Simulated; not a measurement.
## Geometry relaxation of Ca2As (part 1 of 2)

- system: Ca2As (I4/mmm, 6 atoms in the cell)
- method: DFT PBEsol, scalar-relativistic, plane waves, PAW, no spin polarisation

The structure derives from an entry of the Crystallography Open Database. It belongs to a series of runs on one base structure; here: volume × 0.97, shape and atoms relaxed. Figures and captions count atoms from 1; the log counts them from 0 in places.

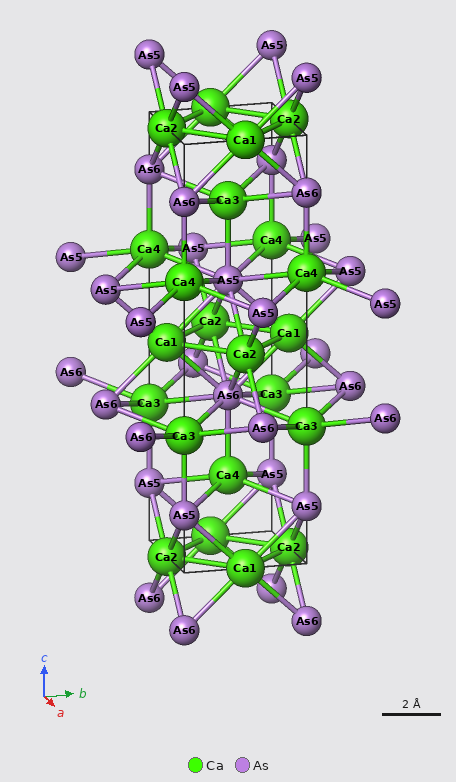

*The input geometry (ball-and-stick view of the cell 2 times as large as that of the calculation, set on its symmetry axes, seen slightly off an axis; bonded neighbours outside the cell are drawn too; atoms are numbered from 1 in the order of the input). An atom can appear more than once, as a periodic image.*

Near neighbours in the periodic cell (some may lie outside the picture): Ca has 4 As at 3.05 Å and 4 Ca at 3.14 Å; Ca has 5 As at 2.90 to 3.22 Å; As has 9 Ca at 2.90 to 3.22 Å.

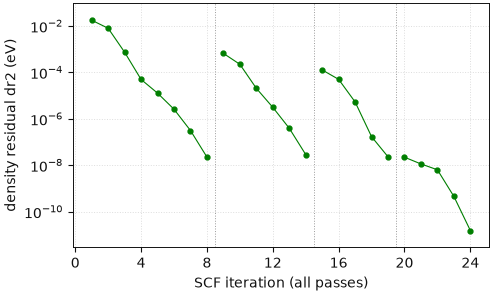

*Convergence of the self-consistent field: density residual dr2 against the SCF iteration. The dotted lines part the SCF passes of the relaxation: geometry steps, rejected trials and re-solves on a re-selected basis.*

The passes take 8, 6, 5 and 5 iterations.

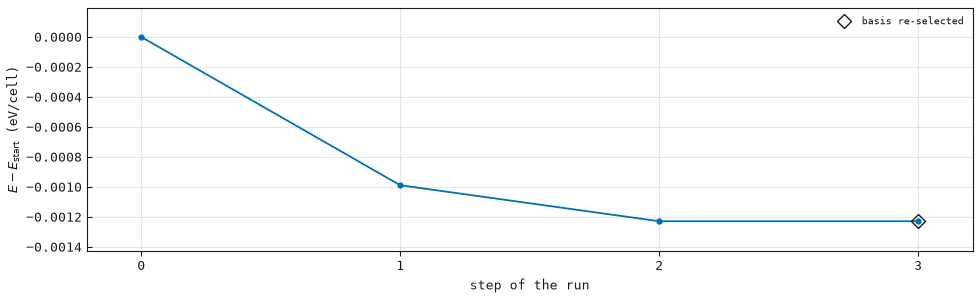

*Progress of the relaxation, step by step (the first geometry is step 0 here and step 1 in the log).*

After 2 geometry steps the energy has fallen by 1.2 meV per cell of the calculation. Largest force component: 0.025 eV/Å at the start, 0.0043 eV/Å at the end. The pressure goes from 1.36 to 1.28 GPa. The largest moves relative to the cell, 0.005 Å, are those of As5 and As6. Largest moves by element: As 0.005 Å, Ca 0.001 Å. Among the contacts that change: Ca3–As5 2.897 → 2.905 Å, Ca3–As6 3.221 → 3.214 Å, Ca1–Ca2 3.143 → 3.137 Å, Ca1–As5 3.046 → 3.052 Å. The space group stays I4/mmm (No. 139). A last SCF at the same geometry on a re-selected plane-wave basis shifts the energy by next to nothing (0.0 meV per cell of the calculation). (Atoms are counted from 1 in the order of the input.)

These pictures come from the run below.

### Input file
```yaml
crystal:
  lattice:
    - [-2.2225413154, 2.2225413154, 7.7669990678]
    - [2.2225413154, -2.2225413154, 7.7669990678]
    - [2.2225413154, 2.2225413154, -7.7669990678]
  atoms:
    - { symbol: Ca, position: [0.5, 0.0, 0.5] }
    - { symbol: Ca, position: [0.0, 0.5, 0.5] }
    - { symbol: Ca, position: [0.3205865994, 0.3205865994, 0.0] }
    - { symbol: Ca, position: [0.6794134006, 0.6794134006, 0.0] }
    - { symbol: As, position: [0.1340920092, 0.1340920092, 0.0] }
    - { symbol: As, position: [0.8659079908, 0.8659079908, 0.0] }
basis:
  ecutwfc: 420
kpoints:
  mp_grid: { grid: [12, 12, 12] }
hamiltonian:
  xc: pbesol
scf:
  occupations: { method: gaussian, width: 0.1 }
output:
  forces: true
  stress: true
  eigenvalues: true
relax:
  adjacent_minimum: "off"
  f_tol: 0.01
  max_steps: 30
  cell: { stress_tol: 0.1, fix: [volume] }
```

Run as:
```bash
dft run input.yaml --threads 1 --pin off --max-ram 2560MiB --backend cpu --events-out ev --progress --plain --runs-dir out
```

### Output
```
basis.fft_grid_basis auto: the FFT boxes are laid along the combinations [[1, 0, 1], [0, 1, 1], [0, 0, 1]] of the cell's own vectors, 4.445, 4.445 and 8.379 Å long. The dense box has 30×30×60 points. Along the cell's own vectors, as sized, it would have 60×60×60, 4.00 times as many. Of the 16 symmetry operations that the crystal satisfies within crystal.symmetry.tolerance (time reversal apart; of a slab, those that keep its plane) the dense box along the cell's own vectors carries 16, and the one as laid loses 12 of those. basis.fft_grid_basis: typed keeps the cell's own vectors: state it where this run's energies or levels are differenced outside the engine with another run's, or held beside a run that keeps those vectors.
Engine: dft, aarch64-unknown-linux-gnu
Pseudopotentials: kind: paw
Pseudopotential: Ca, paw, valence charge 10, recommended cutoff 420 eV (normal), Ca.paw
Pseudopotential: As, paw, valence charge 15, recommended cutoff 420 eV (normal), As.paw
Functional definition: PBEsol
  exchange = pbesol_x
  correlation = pbesol_c
Crystal: 6 atoms, lattice volume = 153.466 Å³
Basis set: ecut = 420 eV, 3033 PW (Γ), FFT grids on a1+a3, a2+a3, a3, exchange–correlation on 60×60×120 points (8 copies of the dense FFT grid, shifted against one another)
Bands: 42, of which v1, the nominal top of the filled ones, is band 35 counted from 1 (34 counted from 0)
Symmetry: 16 space group operations
Space group: I4/mmm (ITA 139), of the structure as read, at distance tolerance 5.4e-5 Å
k-points: 163 of 1728
Non-local potential: Ca, projectors of the file, l = 0: 3, l = 1: 2, l = 2: 2
Non-local potential: As, projectors of the file, l = 0: 2, l = 1: 2, l = 2: 3, l = 3: 1
PAW form: soft (Blöchl's): semilocal exchange-correlation on the pseudo side does not see the compensation charge
PAW frozen core: Ca, regenerated for the run's functional, and the local potential with it (the file was generated under x = pbe(κ = 0.804, μ = 0.2195149727645171), c = pbe(β = 0.06672455060314922))
PAW frozen core: As, regenerated for the run's functional, and the local potential with it (the file was generated under x = pbe(κ = 0.804, μ = 0.2195149727645171), c = pbe(β = 0.06672455060314922))
PAW one-centre angular grid: Ca, 110 points (default); XC on 64 Gauss nodes
PAW one-centre angular grid: As, 590 points (default); XC on 64 Gauss nodes
Initial density: superposition of atomic densities (neutral atoms: chi_scale 0, normalization atom), corrected by the library's trained network
Initial wavefunctions: pseudopotential atomic-orbital guess
Functional: x = pbesol(κ = 0.804, μ = 0.12345679012345678), c = pbesol(β = 0.046)
SCF iter   1: F=—  HF=-16806.764834 eV  |F-HF|=—  |Δ(HF+E_count)|=         —  Δρ=2.86e-3  dr2=1.76e-2  ethr=1.77e-3  ⟨swp⟩=10.4  Hψ=31795  notcnv=0
preconditioner: auto → Kerker (q_TF=auto, 2.394 Å⁻¹)  [metal: Δε(μ)=0.013 eV  Ē_g=5.753 eV  σ=0.100 eV  W_gap=0.08  n_scr=32 (ndim 8)  ℏωp=12.7 eV  f_vac=0.000  D(μ)=1.81/eV (n_scr^D=2)]
SCF iter   2: F=—  HF=-16806.762009 eV  |F-HF|=—  |Δ(HF+E_count)|=   2.82e-3  Δρ=1.71e-3  dr2=7.92e-3  ethr=2.51e-5  ⟨swp⟩=2.9  Hψ=13505  notcnv=0
SCF iter   3: F=—  HF=-16806.760483 eV  |F-HF|=—  |Δ(HF+E_count)|=   1.53e-3  Δρ=5.38e-4  dr2=7.34e-4  ethr=1.13e-5  ⟨swp⟩=3.0  Hψ=12332  notcnv=0
SCF iter   4: F=—  HF=-16806.760341 eV  |F-HF|=—  |Δ(HF+E_count)|=   1.42e-4  Δρ=1.96e-4  dr2=4.93e-5  ethr=1.05e-6  ⟨swp⟩=2.0  Hψ=11588  notcnv=0
SCF iter   5: F=—  HF=-16806.760349 eV  |F-HF|=—  |Δ(HF+E_count)|=   7.77e-6  Δρ=7.26e-5  dr2=1.27e-5  ethr=7.04e-8  ⟨swp⟩=2.0  Hψ=11444  notcnv=0  defer=6
SCF iter   6: F=—  HF=-16806.760351 eV  |F-HF|=—  |Δ(HF+E_count)|=   1.39e-6  Δρ=2.01e-5  dr2=2.57e-6  ethr=1.81e-8  ⟨swp⟩=2.9  Hψ=10439  notcnv=0  defer=9
SCF iter   7: F=—  HF=-16806.760350 eV  |F-HF|=—  |Δ(HF+E_count)|=   7.62e-8  Δρ=6.53e-6  dr2=3.11e-7  ethr=3.68e-9  ⟨swp⟩=2.0  Hψ=7336  notcnv=0  defer=11
SCF iter   8: F=-16806.760350 eV  HF=-16806.760350 eV  |F-HF|=1.65e-8  |Δ(HF+E_count)|=   3.57e-8  Δρ=2.05e-6  dr2=2.23e-8  ethr=1.43e-10  ⟨swp⟩=9.8  Hψ=26139  notcnv=0
SCF 1 converged in 8 iterations: F = -16806.760350 eV  dr2 = 2.23e-8
  greatest PAW one-centre occupation: 0.999 electrons in one spin orbital (limit 2), on the As atom at site 5 (counted from 0), in its partial waves of l = 2
relax step   1: F+E_penalty+E_count = -16806.76035043 eV  Δ(F+E_penalty+E_count) = +0.000e0 eV  max|allowed force component| = 2.536e-2 eV/Å  Δτ_max = 0.0000 Å  P = +1.362 GPa  Ω = 153.466 Å³  fix = [volume]  reactions: volume +1.362 GPa  (8 SCF iters, dr2 threshold 1.00e-7 eV, accepted)
Basis set: ecut = 420 eV, 3003 PW (Γ), FFT grids on a1+a3, a2+a3, a3, exchange–correlation on 60×60×120 points (8 copies of the dense FFT grid, shifted against one another)
Initial density: handed on by an earlier stage of this run
Initial wavefunctions: those handed on with the density
iter 1 solved again at ethr=8.86e-7 eV; its pass at ethr=3.10e-3 eV (dr2=6.20e-4 eV) is discarded
SCF iter   1: F=—  HF=-16806.761585 eV  |F-HF|=—  |Δ(HF+E_count)|=         —  Δρ=6.96e-4  dr2=6.56e-4  ethr=8.86e-7  ⟨swp⟩=2.5  Hψ=34430  notcnv=0
preconditioner: auto → Kerker (q_TF=auto, 2.394 Å⁻¹)  [metal: Δε(μ)=0.014 eV  Ē_g=5.769 eV  σ=0.100 eV  W_gap=0.08  n_scr=32 (ndim 8)  ℏωp=12.7 eV  f_vac=0.000  D(μ)=1.81/eV (n_scr^D=2)]
SCF iter   2: F=—  HF=-16806.761415 eV  |F-HF|=—  |Δ(HF+E_count)|=   1.70e-4  Δρ=3.78e-4  dr2=2.22e-4  ethr=8.86e-7  ⟨swp⟩=2.0  Hψ=7820  notcnv=0
SCF iter   3: F=—  HF=-16806.761343 eV  |F-HF|=—  |Δ(HF+E_count)|=   7.18e-5  Δρ=6.56e-5  dr2=2.05e-5  ethr=3.18e-7  ⟨swp⟩=2.0  Hψ=11112  notcnv=0
SCF iter   4: F=—  HF=-16806.761341 eV  |F-HF|=—  |Δ(HF+E_count)|=   2.40e-6  Δρ=2.77e-5  dr2=3.11e-6  ethr=2.93e-8  ⟨swp⟩=2.0  Hψ=11906  notcnv=0
SCF iter   5: F=—  HF=-16806.761339 eV  |F-HF|=—  |Δ(HF+E_count)|=   2.05e-6  Δρ=1.19e-5  dr2=3.90e-7  ethr=4.44e-9  ⟨swp⟩=2.0  Hψ=11902  notcnv=0
SCF iter   6: F=-16806.761339 eV  HF=-16806.761339 eV  |F-HF|=6.54e-9  |Δ(HF+E_count)|=   5.63e-9  Δρ=4.43e-6  dr2=2.87e-8  ethr=4.77e-10  ⟨swp⟩=5.9  Hψ=25583  notcnv=0
SCF 2 converged in 6 iterations: F = -16806.761339 eV  dr2 = 2.87e-8
relax step   2: F+E_penalty+E_count = -16806.76133867 eV  Δ(F+E_penalty+E_count) = -9.882e-4 eV  max|allowed force component| = 3.621e-2 eV/Å  Δτ_max = 0.0086 Å  P = +1.254 GPa  Ω = 153.466 Å³  energy of the carried Pulay correction = -4.449e-18 eV  fix = [volume]  reactions: volume +1.254 GPa  (6 SCF iters, dr2 threshold 3.34e-7 eV, accepted)
Basis set: ecut = 420 eV, 3019 PW (Γ), FFT grids on a1+a3, a2+a3, a3, exchange–correlation on 60×60×120 points (8 copies of the dense FFT grid, shifted against one another)
iter 1 solved again at ethr=1.83e-7 eV; its pass at ethr=3.10e-3 eV (dr2=1.28e-4 eV) is discarded
SCF iter   1: F=—  HF=-16806.761616 eV  |F-HF|=—  |Δ(HF+E_count)|=         —  Δρ=2.87e-4  dr2=1.27e-4  ethr=1.83e-7  ⟨swp⟩=3.0  Hψ=36320  notcnv=0
preconditioner: auto → Kerker (q_TF=auto, 2.394 Å⁻¹)  [metal: Δε(μ)=0.014 eV  Ē_g=5.771 eV  σ=0.100 eV  W_gap=0.08  n_scr=32 (ndim 8)  ℏωp=12.7 eV  f_vac=0.000  D(μ)=1.82/eV (n_scr^D=2)]
SCF iter   2: F=—  HF=-16806.761589 eV  |F-HF|=—  |Δ(HF+E_count)|=   2.64e-5  Δρ=1.53e-4  dr2=4.99e-5  ethr=1.81e-7  ⟨swp⟩=1.4  Hψ=6907  notcnv=0
SCF iter   3: F=—  HF=-16806.761579 eV  |F-HF|=—  |Δ(HF+E_count)|=   9.81e-6  Δρ=2.06e-5  dr2=5.30e-6  ethr=7.13e-8  ⟨swp⟩=2.0  Hψ=11241  notcnv=0
SCF iter   4: F=—  HF=-16806.761579 eV  |F-HF|=—  |Δ(HF+E_count)|=   7.31e-7  Δρ=7.89e-6  dr2=1.69e-7  ethr=7.58e-9  ⟨swp⟩=2.0  Hψ=7938  notcnv=0
SCF iter   5: F=-16806.761579 eV  HF=-16806.761579 eV  |F-HF|=4.67e-8  |Δ(HF+E_count)|=   2.98e-8  Δρ=2.94e-6  dr2=2.29e-8  ethr=1.17e-10  ⟨swp⟩=5.8  Hψ=28231  notcnv=0
SCF 3 converged in 5 iterations: F = -16806.761579 eV  dr2 = 2.29e-8
```

Timing: the PBEsol fixed-volume relaxation behind this (6 atoms in its input) took 3.6 min (wall time) on one thread of Arm Neoverse V2, with a peak memory of 0.9 GiB. The host was shared with other jobs. The program was a development build.
